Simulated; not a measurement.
# The band structure of Cu₃N

Cu₃N, cubic, space group Pm3̄m (No. 221), with a = 3.807 Å. The bands below were computed with PBEsol (a plane-wave cutoff of 515 eV and 6 × 6 × 6 k-points). Dots are the computed points. Zero is the top of the valence band.

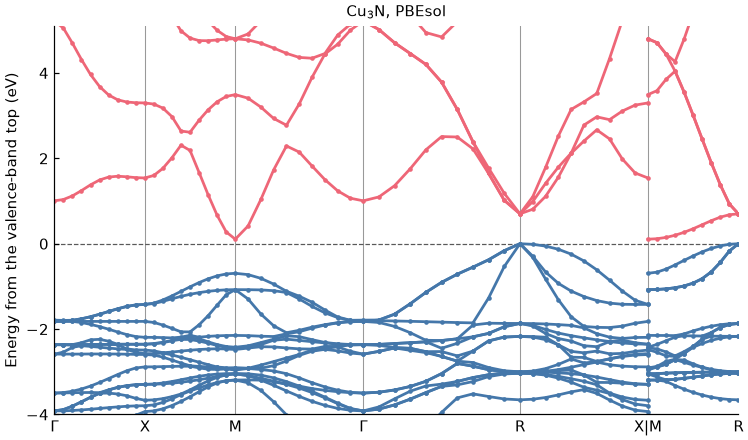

On the lines shown, the highest filled state is at R, the lowest empty one at M. The gap between them is 0.11 eV and indirect; the smallest vertical gap is 0.64 eV, between R and M (about 40 % of the way from R). Gaps from PBEsol tend to fall short of measured ones, often by a third or more.

| point | highest filled (eV) | lowest empty (eV) | difference (eV) |
| --- | --- | --- | --- |
| Γ | −1.79 | 1.00 | 2.79 |
| X | −1.42 | 1.54 | 2.96 |
| M | −0.69 | 0.11 | 0.80 |
| R | 0.00 | 0.70 | 0.70 |

The run (SCF, optical response and bands, PBEsol, LAPW, Cu3N, 4 atoms, k-mesh 6×6×6, cutoff 515 eV, dense mesh 12×12×12) took 39 s on 4 threads of AMD EPYC 7B13 (Zen 3), shared host.
